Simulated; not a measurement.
# Structure of Sn

Sn, tetragonal, space group I4/mmm (No. 139); a = 3.494 Å and c = 4.329 Å. This is the relaxed structure, by PBEsol.

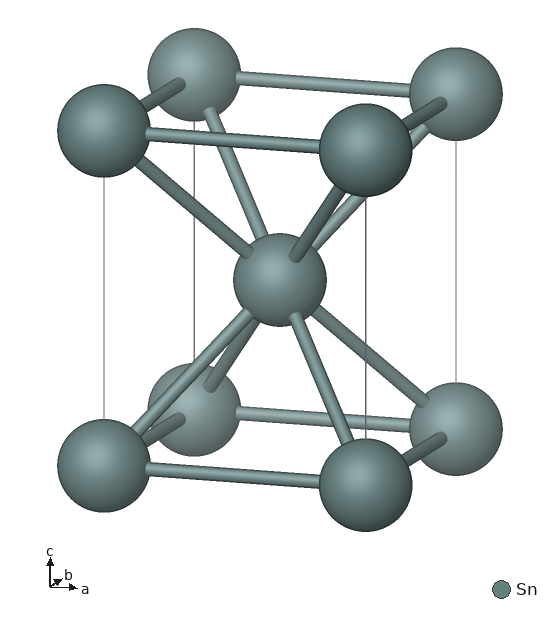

The picture shows more atoms than one cell owns: a corner is shared by eight cells, an edge by four and a face by two. That gives:

| element | place | drawn | share of each | atoms |
| --- | --- | --- | --- | --- |
| Sn | at a corner | 8 | 1/8 | 1 |
| Sn | inside | 1 | 1 | 1 |

So the cell holds 2 Sn.

Its volume is 52.87 Å³ and the atoms in it weigh 237.42 u, so the density is 237.42 × 1.6605 / 52.87 = 7.46 g/cm³.

Sn normally takes another structure (I4₁/amd).

The underlying crystal structure is not the ambient form of Sn, or its cell was measured under non-ambient conditions.

The run (cell relaxation, PBEsol, Sn, 1 atom, k-mesh 14×14×14, cutoff 420 eV) took 12 s on 4 threads of Arm Neoverse V2, shared host.
